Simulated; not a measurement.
# Magnetic couplings in EuZn₂P₂

EuZn₂P₂ (space group P3̄m1, No. 164), a = 4.064 Å and c = 6.911 Å. The couplings belong to the ferromagnetic state, computed with PBEsol+U (a plane-wave cutoff of 420 eV and 10 × 10 × 6 k-points), with U = 4.8 eV on Eu f; the moments are 6.85 μB on Eu, counted near the atoms alone. They come from small turns of the moments, whose directions were held while everything else could respond. J is defined by E = −Σ J(ij) e(i)·e(j), with unit vectors along the moments and each pair counted twice, so positive values favour parallel moments.

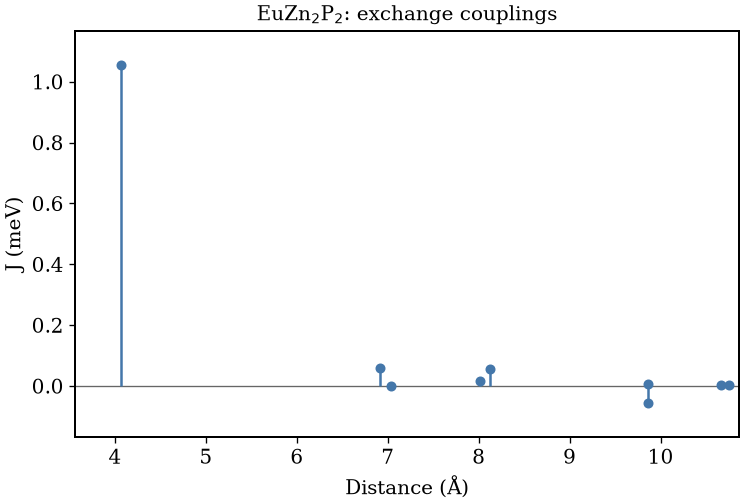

Pairs Eu–Eu at 4.06 Å (6 neighbours) have the strongest coupling: 1.06 meV, which favours parallel moments. The next strongest, 0.06 meV at 6.91 Å, also favours parallel moments. No pair farther apart than 4.06 Å has more than a tenth of the largest coupling. As a check, another collinear order lies 7.78 meV a magnetic atom higher in a self-consistent run, and 8.38 meV by the couplings. The real crystal has ferromagnetic layers that alternate in direction below about 23.5 K (arXiv:2307.11924); in the state computed here all layers are parallel. The cell is a computed one from the Materials Project, not a measured one.

What the underlying runs cost (PBEsol+U, spin-polarised, EuZn2P2, cutoff 420 eV), all on 4 threads of Arm Neoverse V1, shared host:

| run | atoms | k-mesh | wall time |
| --- | --- | --- | --- |
| SCF | 10 | 10×5×6 | 3.1 min |
| SCF, exchange couplings and bands, from a saved state | 5 | 10×10×6 | 6.9 min |

Each time is that of one step. Some steps read the files of earlier runs, which need not all be listed here.
